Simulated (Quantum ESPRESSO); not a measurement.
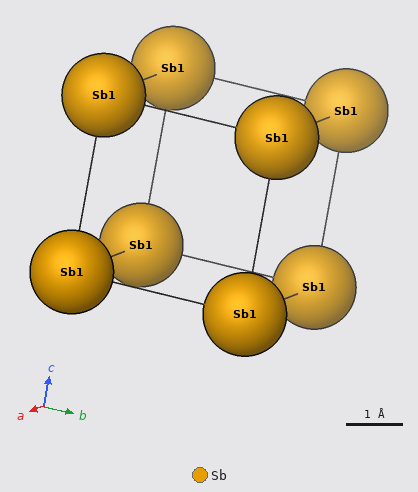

*The input geometry (spheres-only view of the cell of the calculation, set on other vectors, seen slightly off an axis; atoms are numbered from 1 in the order of the input). An atom can appear more than once, as a periodic image.*

# Relaxation of cell and atoms, with input and output: Sb (part 1 of 2)

The run: relaxation of cell and atoms of Sb (P-1, 1 atom in the cell). Method and program: Kohn-Sham DFT of a periodic cell, RPBE with D3(BJ), SG15 PBE 1.2, no spin polarisation (Quantum ESPRESSO 7.5).

The structure derives from a Materials Project entry.

**Log**
```
This program is part of the open-source Quantum ESPRESSO suite
     for quantum simulation of materials; please cite
         "P. Giannozzi et al., J. Phys.:Condens. Matter 21 395502 (2009);
         "P. Giannozzi et al., J. Phys.:Condens. Matter 29 465901 (2017);
         "P. Giannozzi et al., J. Chem. Phys. 152 154105 (2020);
          URL
     in publications or presentations arising from this work. More details at

     IMPORTANT: XC functional enforced from input :
     Exchange-correlation= RPBE
                           (   1   4  44   4   0   0   0)
     Any further DFT definition will be discarded
     Please, verify this is what you really want

     Message from routine setup:
     using ibrav=0 with symmetry is DISCOURAGED, use correct ibrav instead

     G-vector sticks info
     --------------------
     sticks:   dense  smooth     PW     G-vecs:    dense   smooth      PW
     Sum         805     805    253                14139    14139    2525

     Using Slab Decomposition

     bravais-lattice index     =            0
     lattice parameter (alat)  =       6.5365  a.u.
     unit-cell volume          =     179.0211 (a.u.)^3
     number of atoms/cell      =            1
     number of atomic types    =            1
     number of electrons       =        15.00
     number of Kohn-Sham states=           13
     kinetic-energy cutoff     =      70.0000  Ry
     charge density cutoff     =     280.0000  Ry
     scf convergence threshold =      2.0E-10
     mixing beta               =       0.5000
     number of iterations used =            8  plain     mixing
     energy convergence thresh.=      1.0E-05
     force convergence thresh. =      4.0E-04
     press convergence thresh. =      3.0E-01
     Exchange-correlation= RPBE
                           (   1   4  44   4   0   0   0)
     nstep                     =           40

     celldm(1)=   6.536517  celldm(2)=   0.000000  celldm(3)=   0.000000
     celldm(4)=   0.000000  celldm(5)=   0.000000  celldm(6)=   0.000000

     crystal axes: (cart. coord. in units of alat)
               a(1) = (   0.050120   0.690532   0.721563 )
               a(2) = (   0.698850   0.018703   0.752981 )
               a(3) = (   0.670850   0.693949   0.046703 )

     reciprocal axes: (cart. coord. in units 2 pi/alat)
               b(1) = ( -0.813804  0.737115  0.736992 )
               b(2) = (  0.730843 -0.751501  0.668417 )
               b(3) = (  0.790099  0.727796 -0.751378 )

     PseudoPot. # 1 for Sb read from file:
     Sb_ONCV_PBE-1.2.upf
     Pseudo is Norm-conserving, Zval = 15.0
     Generated using ONCVPSP code by D. R. Hamann
     Using radial grid of  602 points,  6 beta functions with:
                l(1) =   0
                l(2) =   0
                l(3) =   1
                l(4) =   1
                l(5) =   2
                l(6) =   2

     atomic species   valence    mass     pseudopotential
     Sb               15.00   121.76000     Sb( 1.00)

      2 Sym. Ops., with inversion, found

   Cartesian axes

     site n.     atom                  positions (alat units)
         1        Sb     tau(   1) = (   0.0000000   0.0000000   0.0000000  )

     --------------------------------------------
     DFT-D3 Dispersion Correction (3-body terms):
     --------------------------------------------
       Reference C6 values for interpolation:

         atom   Coordination number   C6
         Sb         0.000           985.88
         Sb         0.975           946.94
         Sb         1.952           896.11
         Sb         2.932           834.76

       Values used:

         atom   Coordination number  R0_AB[au]  C6      C8
         Sb         6.211            3.794    834.76  89580.53

         Molecular C6 ( Ry / a.u.^6 ) =       834.76

     number of k points=   112  Marzari-Vanderbilt smearing, width (Ry)=  0.0147

     Number of k-points >= 100: set verbosity='high' to print them.

     Dense  grid:    14139 G-vectors     FFT dimensions: (  36,  36,  36)

     Initial potential from superposition of free atoms

     starting charge      14.9401, renormalised to      15.0000
     Starting wfcs are random

     Self-consistent Calculation

     iteration #  1     ecut=    70.00 Ry     beta= 0.50
     Davidson diagonalization with overlap
     ethr =  1.00E-02,  avg # of iterations =  8.5

     Threshold (ethr) on eigenvalues was too large:
     Diagonalizing with lowered threshold

     Davidson diagonalization with overlap
     ethr =  3.76E-05,  avg # of iterations =  5.8

     total energy              =    -141.28617791 Ry
     estimated scf accuracy    <       0.00378127 Ry

     iteration #  2     ecut=    70.00 Ry     beta= 0.50
     Davidson diagonalization with overlap
     ethr =  2.52E-05,  avg # of iterations =  1.2

     total energy              =    -141.28649507 Ry
     estimated scf accuracy    <       0.00041539 Ry

     iteration #  3     ecut=    70.00 Ry     beta= 0.50
     Davidson diagonalization with overlap
     ethr =  2.77E-06,  avg # of iterations =  2.8

     total energy              =    -141.28656163 Ry
     estimated scf accuracy    <       0.00003034 Ry

     iteration #  4     ecut=    70.00 Ry     beta= 0.50
     Davidson diagonalization with overlap
     ethr =  2.02E-07,  avg # of iterations =  1.7

     total energy              =    -141.28656376 Ry
     estimated scf accuracy    <       0.00000027 Ry

     iteration #  5     ecut=    70.00 Ry     beta= 0.50
     Davidson diagonalization with overlap
     ethr =  1.79E-09,  avg # of iterations =  2.7

     total energy              =    -141.28656387 Ry
     estimated scf accuracy    <       0.00000003 Ry

     iteration #  6     ecut=    70.00 Ry     beta= 0.50
     Davidson diagonalization with overlap
     ethr =  1.82E-10,  avg # of iterations =  2.0

     total energy              =    -141.28656388 Ry
     estimated scf accuracy    <          6.0E-09 Ry

     iteration #  7     ecut=    70.00 Ry     beta= 0.50
     Davidson diagonalization with overlap
     ethr =  3.99E-11,  avg # of iterations =  2.0

     End of self-consistent calculation

     Number of k-points >= 100: set verbosity='high' to print the bands.

     the Fermi energy is    14.6743 ev

!    total energy              =    -141.28656388 Ry
     estimated scf accuracy    <          1.4E-10 Ry
     smearing contrib. (-TS)   =      -0.00026353 Ry
     internal energy E=F+TS    =    -141.28630035 Ry

     The total energy is F=E-TS. E is the sum of the following terms:
     one-electron contribution =     -33.24094167 Ry
     hartree contribution      =      23.23979502 Ry
     xc contribution           =     -15.97919211 Ry
     ewald contribution        =    -115.12281038 Ry
     DFT-D3 Dispersion         =      -0.18315122 Ry

     convergence has been achieved in   7 iterations

     Forces acting on atoms (cartesian axes, Ry/au):

     atom    1 type  1   force =     0.00000000    0.00000000    0.00000000

     Total force =     0.000000     Total SCF correction =     0.000000

     Computing stress (Cartesian axis) and pressure

          total   stress  (Ry/bohr**3)                   (kbar)     P=     -194.59
  -0.00113636  -0.00006085  -0.00013221         -167.16       -8.95      -19.45
  -0.00006085  -0.00155841  -0.00002475           -8.95     -229.25       -3.64
  -0.00013221  -0.00002475  -0.00127357          -19.45       -3.64     -187.35

     BFGS Geometry Optimization
     Energy error            =      2.5E-02 Ry
     Gradient error          =      0.0E+00 Ry/Bohr
     Cell gradient error     =      2.3E+02 kbar

     number of scf cycles    =   1
     number of bfgs steps    =   0

     enthalpy           new  =    -141.2865638803 Ry

     new trust radius        =       0.1043493948 bohr
     new conv_thr            =       0.0000000002 Ry

     new unit-cell volume =    161.83416 a.u.^3 (    23.98135 Ang^3 )
     density =      8.43102 g/cm^3

CELL_PARAMETERS (angstrom)
   0.156556921   2.293667436   2.414351360
   2.339925412   0.056882962   2.513585125
   2.250346061   2.303205351   0.147246349

ATOMIC_POSITIONS (crystal)
Sb               0.0000000000        0.0000000000        0.0000000000

     NEW-OLD atomic charge density approx. for the potential
     New effective cutoffs (rho, wfc):  302.33   75.83

     Self-consistent Calculation

     iteration #  1     ecut=    70.00 Ry     beta= 0.50
     Davidson diagonalization with overlap
     c_bands:  1 eigenvalues not converged
     ethr =  1.00E-06,  avg # of iterations =  9.4

     total energy              =    -141.30781580 Ry
     estimated scf accuracy    <       0.00002523 Ry

     iteration #  2     ecut=    70.00 Ry     beta= 0.50
     Davidson diagonalization with overlap
     ethr =  1.68E-07,  avg # of iterations =  1.2

     total energy              =    -141.30782306 Ry
     estimated scf accuracy    <       0.00000470 Ry

     iteration #  3     ecut=    70.00 Ry     beta= 0.50
     Davidson diagonalization with overlap
     ethr =  3.13E-08,  avg # of iterations =  1.9

     total energy              =    -141.30782365 Ry
     estimated scf accuracy    <       0.00000016 Ry

[... 69 further cycles ...]
     iteration #  3     ecut=    70.00 Ry     beta= 0.50
     Davidson diagonalization with overlap
     ethr =  1.38E-12,  avg # of iterations =  1.6

     total energy              =    -141.32877338 Ry
     estimated scf accuracy    <          2.5E-12 Ry

     iteration #  4     ecut=    70.00 Ry     beta= 0.50
     Davidson diagonalization with overlap
     ethr =  1.00E-13,  avg # of iterations =  1.2

     End of self-consistent calculation

     Number of k-points >= 100: set verbosity='high' to print the bands.

     the Fermi energy is    20.3258 ev

!    total energy              =    -141.32877338 Ry
     estimated scf accuracy    <          5.7E-14 Ry
     smearing contrib. (-TS)   =      -0.00001613 Ry
     internal energy E=F+TS    =    -141.32875725 Ry

     The total energy is F=E-TS. E is the sum of the following terms:
     one-electron contribution =     -17.21420010 Ry
     hartree contribution      =      18.27600966 Ry
     xc contribution           =     -16.18162606 Ry
     ewald contribution        =    -125.93730828 Ry
     DFT-D3 Dispersion         =      -0.27163246 Ry

     convergence has been achieved in   4 iterations

     Forces acting on atoms (cartesian axes, Ry/au):

     atom    1 type  1   force =     0.00000000    0.00000000    0.00000000

     Total force =     0.000000     Total SCF correction =     0.000000

     Computing stress (Cartesian axis) and pressure

          total   stress  (Ry/bohr**3)                   (kbar)     P=       -0.05
  -0.00000040  -0.00000006  -0.00000006           -0.06       -0.01       -0.01
  -0.00000006  -0.00000021  -0.00000001           -0.01       -0.03       -0.00
  -0.00000006  -0.00000001  -0.00000044           -0.01       -0.00       -0.06

     Energy error            =      3.3E-08 Ry
     Gradient error          =      0.0E+00 Ry/Bohr
     Cell gradient error     =      6.4E-02 kbar

     bfgs converged in  14 scf cycles and  13 bfgs steps
     (criteria: energy <  1.0E-05 Ry, force <  4.0E-04 Ry/Bohr, cell <  3.0E-01 kbar)

     End of BFGS Geometry Optimization

     Final enthalpy           =    -141.3287733847 Ry

     File ./tmp/pwscf.bfgs deleted, as requested
Begin final coordinates
     new unit-cell volume =    137.19743 a.u.^3 (    20.33056 Ang^3 )
     density =      9.94499 g/cm^3

CELL_PARAMETERS (angstrom)
   0.095344705   2.009619898   2.251313209
   2.340746561  -0.007326445   2.328322488
   2.253087533   2.008203671   0.082008565

ATOMIC_POSITIONS (crystal)
Sb               0.0000000000        0.0000000000        0.0000000000
End final coordinates

     Final scf calculation at the relaxed structure.
     The G-vectors are recalculated for the final unit cell
     Results may differ from those at the preceding step.

     G-vector sticks info
     --------------------
     sticks:   dense  smooth     PW     G-vecs:    dense   smooth      PW
     Sum         669     669    215                10875    10875    2003

     Using Slab Decomposition
```

Time and hardware: the RPBE+D3(BJ) cell relaxation behind this took 5.2 min of wall time on one thread of Intel Xeon Platinum 8488C (Sapphire Rapids). Launch command: `OMP_NUM_THREADS=1 pw.x -in pw.in > pw.out`. The host was shared with other jobs, which can slow a run.
